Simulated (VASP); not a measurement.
## Which magnetic order does NiI2 take?

Wanted: the lowest of several collinear orders of NiI2. The start is a cell from a database of measured crystal structures.

Main program and level: VASP 6.6.1; PBE, DFT+U (Ni d 6 eV), spin-polarised, from parallel moments; plane waves and PAW (Ni, I), in the first sound run; inputs show where later runs differ.

The database entry behind the starting cell differs from later determinations by our own check (an axis about 0.9 % short against later determinations), so it need not match the best structure at ambient conditions.

## Step 1: Set-up

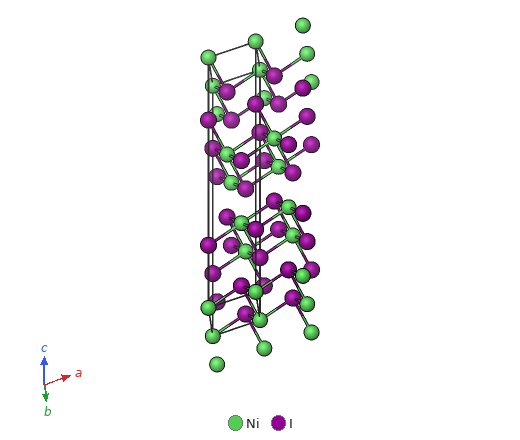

The starting structure, seen from a free direction (nickel green, iodine purple). 2×2×1 cells are drawn. This picture shows the conventional cell, with its axes. Bonds to atoms that aren't drawn are left out. Some periodic images of atoms are drawn too.

Coordinates:

```xyz
3
Lattice="1.9460 1.1235 6.5447 -1.9460 1.1235 6.5447 0.0000 -2.2470 6.5447" Properties=species:S:1:pos:R:3 pbc="T T T"
Ni    0.0000    0.0000    0.0000
I     0.0000    0.0000    4.9085
I     0.0000    0.0000   14.7255
```

## Step 2: Magnetic order, 3 atoms, start order ferro

Each run starts from other signs of the moments at the same geometry and cutoff; gentle mixing helps it keep them. Any wave vector in a name is a fraction of the reciprocal vectors of the first cell as typed.

The input, INCAR:

```
SYSTEM = NiI2
PREC = Accurate
ENCUT = 350
EDIFF = 1E-06
NELM = 150
ISMEAR = -1
SIGMA = 0.1
LREAL = .FALSE.
ALGO = Normal
GGA = PE
NBANDS = 18
ISPIN = 2
MAGMOM = 2 0 0
LDAU = .TRUE.
LDAUTYPE = 2
LDAUL = 2 -1
LDAUU = 6 0
LDAUJ = 0 0
LDAUPRINT = 1
LASPH = .TRUE.
LMAXMIX = 4
LORBIT = 11
LWAVE = .FALSE.
LCHARG = .TRUE.
KPAR = 4
AMIX = 0.2
BMIX = 1E-04
AMIX_MAG = 0.8
BMIX_MAG = 1E-04
```

The input, POSCAR:

```
NiI2
1.0
    1.9460000000      1.1235236238      6.5446666667
   -1.9460000000      1.1235236238      6.5446666667
    0.0000000000     -2.2470472477      6.5446666667
Ni I
1 2
Direct
    0.0000000000      0.0000000000      0.0000000000
    0.2500000000      0.2500000000      0.2500000000
    0.7500000000      0.7500000000      0.7500000000
```

The input, KPOINTS:

```
Automatic mesh
0
Gamma
10 10 10
0 0 0
```

The projector-augmented-wave data sets are Ni and I (PBE family, release 64).

On the command line:

```bash
$ mpirun -np 4 vasp_std
```

The program printed:

```text
[banner, memory and clock lines left out]
running    4 mpi-ranks, on    1 nodes
 distrk:  each k-point on    1 cores,    4 groups
 distr:  one band on    1 cores,    1 groups

 POSCAR found type information on POSCAR NiI
 POSCAR found :  2 types and       3 ions
 LDA part: xc-table for (Slater+PW92), standard interpolation
 POSCAR, INCAR and KPOINTS ok, starting setup
 FFT: planning ... GRIDC
 FFT: planning ... GRID_SOFT
 FFT: planning ... GRID
 WAVECAR not read
 entering main loop
       N       E                     dE             d eps       ncg     rms          rms(c)
DAV:   1     0.122978033774E+03    0.12298E+03   -0.79829E+03  8376   0.879E+02
DAV:   2     0.408504985535E+01   -0.11889E+03   -0.11501E+03  9350   0.208E+02
DAV:   3    -0.493689711924E+01   -0.90219E+01   -0.89065E+01 10294   0.673E+01
DAV:   4    -0.512778641675E+01   -0.19089E+00   -0.19082E+00 11948   0.982E+00
DAV:   5    -0.512948067831E+01   -0.16943E-02   -0.16942E-02 10290   0.819E-01    0.949E+00
DAV:   6    -0.583238622719E+01   -0.70291E+00   -0.40761E+00  9148   0.390E+01    0.779E+00
DAV:   7    -0.610788754528E+01   -0.27550E+00   -0.46726E-01 10550   0.769E+00    0.564E+00
DAV:   8    -0.637303841719E+01   -0.26515E+00   -0.30574E-01 10696   0.121E+01    0.405E+00
DAV:   9    -0.655228043491E+01   -0.17924E+00   -0.44597E-01  9920   0.178E+01    0.194E+00
DAV:  10    -0.658499995181E+01   -0.32720E-01   -0.17770E-01  9104   0.495E+00    0.933E-01
DAV:  11    -0.657841353298E+01    0.65864E-02   -0.42450E-02  9534   0.404E+00    0.374E-01
DAV:  12    -0.658090578119E+01   -0.24922E-02   -0.73887E-03 10044   0.110E+00    0.202E-01
DAV:  13    -0.658146535116E+01   -0.55957E-03   -0.64032E-04 11198   0.236E-01    0.132E-01
DAV:  14    -0.658184574725E+01   -0.38040E-03   -0.52956E-04 10114   0.541E-01    0.585E-02
DAV:  15    -0.658196604803E+01   -0.12030E-03   -0.20579E-04 11110   0.183E-01    0.298E-02
DAV:  16    -0.658199044101E+01   -0.24393E-04   -0.28275E-05 11692   0.618E-02    0.242E-02
DAV:  17    -0.658202071645E+01   -0.30275E-04   -0.32102E-05 11108   0.146E-01    0.173E-02
DAV:  18    -0.658204358154E+01   -0.22865E-04   -0.40301E-05 11754   0.134E-01    0.116E-02
DAV:  19    -0.658204875520E+01   -0.51737E-05   -0.95892E-06 10172   0.301E-02    0.680E-03
DAV:  20    -0.658205027177E+01   -0.15166E-05   -0.14807E-06  5514   0.253E-02    0.268E-03
DAV:  21    -0.658205062041E+01   -0.34863E-06   -0.11986E-06  6008   0.120E-02
   1 F= -.65820506E+01 E0= -.65818783E+01  d E =-.344660E-03  mag=     1.9997
```

Run time: 3.9 min. Hardware: 4 MPI ranks of AMD EPYC 7R43, shared host; peak memory 1.5 GiB.

Lines that name or quote the potential files are left out of all logs, and their timing lines are given in words.

From OUTCAR (step 2):

```text
ion  position               nearest neighbor table
   1  0.000  0.000  0.000-   3 2.78   2 2.78   3 2.78   3 2.78   2 2.78   2 2.78
   2  0.250  0.250  0.250-   1 2.78   1 2.78   1 2.78
   3  0.750  0.750  0.750-   1 2.78   1 2.78   1 2.78

  LATTYP: Found a trigonal (rhomboedric) cell.
 ALAT       =     6.9196736275
 COS(alpha) =     0.8418225954

 Subroutine GETGRP returns: Found 12 space group operations
 (whereof 12 operations were pure point group operations)

The static configuration has the point symmetry D_3d.

 Found    116 irreducible k-points:

   k-points           NKPTS =    116   k-points in BZ     NKDIM =    116   number of bands    NBANDS=     18

   dimension x,y,z NGX =    42 NGY =   42 NGZ =   42
   dimension x,y,z NGXF=    84 NGYF=   84 NGZF=   84

   ENCUT  =  350.0 eV  25.72 Ry    5.07 a.u.  10.56 10.56 10.56*2*pi/ulx,y,z

   NELECT =      24.0000    total number of electrons

 k-points in reciprocal lattice and weights: Automatic mesh
   0.00000000  0.00000000  0.00000000       0.001
   0.10000000 -0.00000000 -0.00000000       0.006
   0.20000000 -0.00000000 -0.00000000       0.006
   0.30000000 -0.00000000 -0.00000000       0.006
   0.40000000 -0.00000000 -0.00000000       0.006
   0.50000000 -0.00000000 -0.00000000       0.003
   0.10000000  0.10000000 -0.00000000       0.006
   0.20000000  0.10000000 -0.00000000       0.012
   0.30000000  0.10000000 -0.00000000       0.012
[...]
-0.40000000  0.50000000  0.40000000       0.006
   0.50000000  0.50000000  0.50000000       0.001

atom =   1  type =  1  l = 2

 onsite density matrix

spin component  1

  0.9746  0.0000 -0.0000  0.0124  0.0000
  0.0000  0.9852 -0.0000 -0.0000  0.0124
 -0.0000 -0.0000  0.9666  0.0000 -0.0000
  0.0124 -0.0000  0.0000  0.9852 -0.0000
  0.0000  0.0124 -0.0000 -0.0000  0.9746

spin component  2

  0.7244  0.0000 -0.0000 -0.3498  0.0000
  0.0000  0.4486 -0.0000 -0.0000 -0.3498
 -0.0000 -0.0000  0.9627  0.0000 -0.0000
 -0.3498 -0.0000  0.0000  0.4486  0.0000
  0.0000 -0.3498 -0.0000  0.0000  0.7244

 occupancies and eigenvectors

  o =  0.2105  v =  0.0000  0.0000  0.0000  0.0000  0.0000  0.0000  0.8267  0.0000 -0.0000  0.5627      0.0000  0.0000  0.0000  0.0000  0.0000  0.0000  0.0000  0.0000  0.0000  0.0000
  o =  0.2105  v =  0.0000  0.0000  0.0000  0.0000  0.0000 -0.5627  0.0000 -0.0000 -0.8267  0.0000      0.0000  0.0000  0.0000  0.0000  0.0000  0.0000  0.0000  0.0000  0.0000  0.0000
  o =  0.9625  v =  0.0000  0.0000  0.0000  0.0000  0.0000  0.0000 -0.5627  0.0000 -0.0000  0.8267      0.0000  0.0000  0.0000  0.0000  0.0000  0.0000  0.0000  0.0000  0.0000  0.0000
  o =  0.9625  v =  0.0000  0.0000  0.0000  0.0000  0.0000 -0.8267  0.0000  0.0000  0.5627 -0.0000      0.0000  0.0000  0.0000  0.0000  0.0000  0.0000  0.0000  0.0000  0.0000  0.0000
  o =  0.9627  v =  0.0000  0.0000  0.0000  0.0000  0.0000  0.0000 -0.0000 -1.0000  0.0000  0.0000      0.0000  0.0000  0.0000  0.0000  0.0000  0.0000  0.0000  0.0000  0.0000  0.0000
  o =  0.9664  v =  0.0000  0.5509 -0.0000  0.0000 -0.8346  0.0000  0.0000  0.0000  0.0000  0.0000      0.0000  0.0000  0.0000  0.0000  0.0000  0.0000  0.0000  0.0000  0.0000  0.0000
  o =  0.9664  v = -0.8346  0.0000 -0.0000  0.5509  0.0000  0.0000  0.0000  0.0000  0.0000  0.0000      0.0000  0.0000  0.0000  0.0000  0.0000  0.0000  0.0000  0.0000  0.0000  0.0000
  o =  0.9666  v =  0.0000  0.0000  1.0000  0.0000 -0.0000  0.0000  0.0000  0.0000  0.0000  0.0000      0.0000  0.0000  0.0000  0.0000  0.0000  0.0000  0.0000  0.0000  0.0000  0.0000
  o =  0.9934  v =  0.0000 -0.8346  0.0000  0.0000 -0.5509  0.0000  0.0000  0.0000  0.0000  0.0000      0.0000  0.0000  0.0000  0.0000  0.0000  0.0000  0.0000  0.0000  0.0000  0.0000
  o =  0.9934  v = -0.5509  0.0000  0.0000 -0.8346 -0.0000  0.0000  0.0000  0.0000  0.0000  0.0000      0.0000  0.0000  0.0000  0.0000  0.0000  0.0000  0.0000  0.0000  0.0000  0.0000

 average (electrostatic) potential at core
       1 -87.3758       2 -90.6763       3 -90.6763

 E-fermi :   5.3539

 spin component 1
 k-point     1 :       0.0000    0.0000    0.0000
  band No.  band energies     occupation
    ...
      9       4.3678      0.99995
     10       4.5289      0.99974
     11       4.5289      0.99974
     12       4.5355      0.99972
     13       4.5355      0.99972
     14       8.4856      0.00000
     15       9.5609      0.00000
     16      11.3272      0.00000
     17      11.3272      0.00000
     18      12.8509      0.00000

 k-point     2 :       0.1000   -0.0000   -0.0000
  band No.  band energies     occupation
    ...
      9       3.8131      1.00000
     10       4.0911      1.00000
     11       4.2978      0.99997
     12       4.3902      0.99993
     13       4.5433      0.99970
     14       8.9655      0.00000
     15      10.0465      0.00000
     16      10.9344      0.00000
     17      11.5922      0.00000
     18      12.6645      0.00000

 k-point     3 :       0.2000   -0.0000   -0.0000
  band No.  band energies     occupation
    ...
      9       2.6408      1.00000
     10       3.0983      1.00000
     11       3.9159      1.00000
     12       4.2619      0.99998
     13       4.3874      0.99994
     14       9.1783      0.00000
     15      10.3784      0.00000
     16      11.5573      0.00000
     17      11.9961      0.00000
     18      12.1873      0.00000

 k-point     4 :       0.3000   -0.0000   -0.0000
  band No.  band energies     occupation
    ...
      9       1.6374      1.00000
     10       2.1662      1.00000
     11       3.5254      1.00000
     12       3.9780      1.00000
     13       4.1837      0.99999
     14       8.6398      0.00000
     15      10.4170      0.00000
     16      11.3866      0.00000
     17      12.1050      0.00000
     18      12.6089      0.00000

 k-point     5 :       0.4000   -0.0000   -0.0000
  band No.  band energies     occupation
    ...
      9       1.0299      1.00000
     10       2.0048      1.00000
     11       3.2425      1.00000
     12       3.4934      1.00000
     13       4.0278      1.00000
     14       8.2337      0.00000
     15       9.9224      0.00000
     16      11.2654      0.00000
     17      12.0507      0.00000
     18      12.7018      0.00000

 k-point     6 :       0.5000   -0.0000   -0.0000
  band No.  band energies     occupation
    ...
      9       0.7593      1.00000
     10       2.3327      1.00000
     11       3.0859      1.00000
     12       3.1398      1.00000
     13       3.9707      1.00000
     14       8.0940      0.00000
     15       9.6980      0.00000
     16      11.4483      0.00000
     17      11.6491      0.00000
     18      12.7023      0.00000

  Total        1.1375431      1.1375431      0.1207813     -0.0000000     -0.0000000      0.0000000
  in kB       21.2282713     21.2282713      2.2539618     -0.0000000     -0.0000000      0.0000000
  external PRESSURE =      14.9035015 kB  Pullay stress =       0.0000000 kB

  energy-cutoff  :      350.00
  volume of cell :       85.85
      direct lattice vectors                 reciprocal lattice vectors
     1.946000000  1.123523624  6.544666667     0.256937307  0.148342824  0.050932057
    -1.946000000  1.123523624  6.544666667    -0.256937307  0.148342824  0.050932057
     0.000000000 -2.247047248  6.544666667     0.000000000 -0.296685647  0.050932057

 POSITION                                       TOTAL-FORCE (eV/Angst)
 -----------------------------------------------------------------------------------
      0.00000      0.00000      0.00000         0.000000     -0.000000      0.000000
      0.00000     -0.00000      4.90850        -0.000000     -0.000000      0.485837
      0.00000     -0.00000     14.72550        -0.000000      0.000000     -0.485837
 -----------------------------------------------------------------------------------
    total drift:                                0.000000      0.000000     -0.000000

  FREE ENERGIE OF THE ION-ELECTRON SYSTEM (eV)
  ---------------------------------------------------
  free  energy   TOTEN  =        -6.5820506204 eV

  energy  without entropy=       -6.5817059608  energy(sigma->0) =       -6.58187829

 total charge
# of ion       s       p       d       tot
------------------------------------------
    1        0.340   0.310   8.175   8.826
    2        1.514   2.779   0.023   4.316
    3        1.514   2.779   0.023   4.316
--------------------------------------------------
tot          3.369   5.868   8.221  17.457

 magnetization (x)
# of ion       s       p       d       tot
------------------------------------------
    1        0.006   0.003   1.577   1.586
    2        0.009   0.133   0.001   0.143
    3        0.009   0.133   0.001   0.143
--------------------------------------------------
tot          0.024   0.269   1.578   1.871

[... 6 further parts left out ...]
```

The cell holds one magnetic atom, so no antiferromagnetic order fits into it. The gap is read on the k-mesh alone, so it is an upper bound where the band edges lie off the mesh.

This step gave:

| Quantity | Value |
| --- | --- |
| electronic cycles | 21 |
| electrons | 24 |
| free energy (TOTEN) | -6.582 eV |
| energy at zero smearing | -6.582 eV |
| Fermi energy | 5.354 eV |
| moment of the cell, from the last line of the log | 2 μB |
| metallic | no |
| gap on the k-mesh | 1.270 eV |
| least direct gap on the k-mesh | 1.498 eV |

Spin moment in the PAW sphere by atom:

```csv
atom,spin moment in the PAW sphere (μB)
Ni1,1.59
I2,0.14
I3,0.14
```

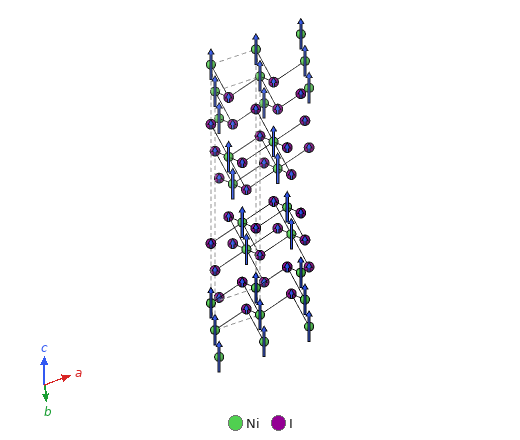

Spin moment in the PAW sphere as arrows, the longest 1.59 μB. Up and down stand for the sign. Arrows give size and sign along the axis of quantisation, drawn up and down the page. Each arrow also spans its atom, so small moments look longer than they are. Bonds to atoms that aren't drawn are left out. 2×2×1 conventional cells are drawn. Some periodic images of atoms are drawn too.

Force by atom:

```csv
atom,x (eV/Å),y (eV/Å),z (eV/Å),size
Ni1,0.000,0.000,0.000,0.000
I2,0.000,0.000,0.486,0.486
I3,0.000,0.000,-0.486,0.486
```

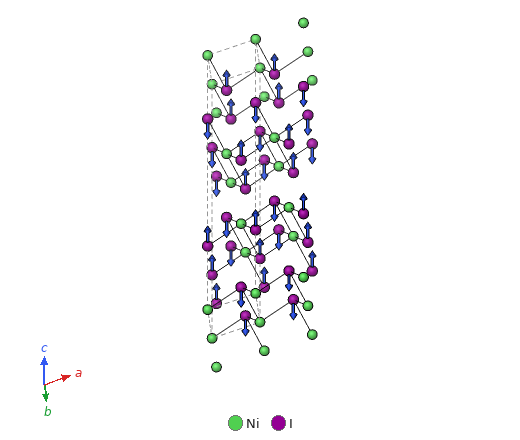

Force as arrows, the longest 0.486 eV/Å. Bonds to atoms that aren't drawn are left out. 2×2×1 conventional cells are drawn. Some periodic images of atoms are drawn too.

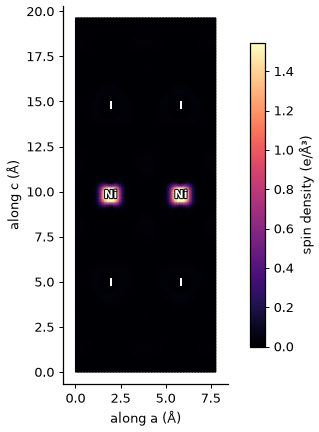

Spin density in the ac plane of the conventional cell at fractional y = 0.000, with atoms of Ni and I within 0.2 Å of it. The map starts off the cell's origin, so that atoms lie inside it.

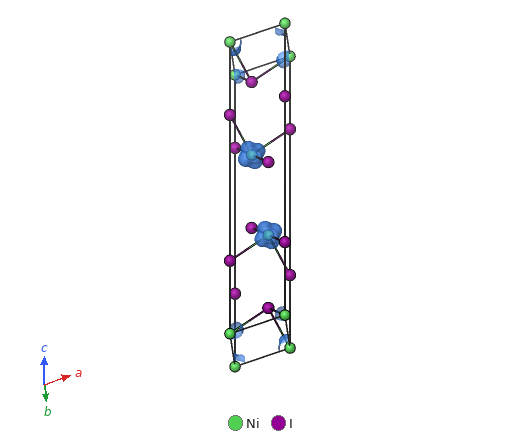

Surface of spin density = 0.15 e/Å³, which holds about 70 % of the integral of its size. Bonds to atoms that aren't drawn are left out.

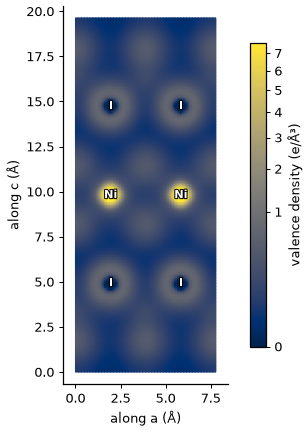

Valence density in the ac plane of the conventional cell at fractional y = 0.000, with atoms of Ni and I within 0.2 Å of it. It is the smooth field of the valence electrons, not physical close to the nuclei. The map starts off the cell's origin, so that atoms lie inside it. The colour scale is stretched toward low values.

The largest moment at the end is 1.59 μB, and the moments of the cell sum to 2.00 μB.

(Part 1 of 3 ends here.)

[Lines on the potential files, build, host, timing and source positions are cut from VASP's logs without a mark.]

[Logs are printed without paths, hosts, clocks, repeated set-up lines and the standing remarks that a program may print on its own settings, such as how far it seeks lower states.]

[Hosts, paths, dates, database ids (printed as entryN), source tags and the programs' standing remarks are cut or masked in the printed files.]

[Runs that stopped without an error message from VASP are left out.]

[In band tables of VASP the shares of atoms and orbitals are scaled to a sum of 1 inside the atoms' spheres.]
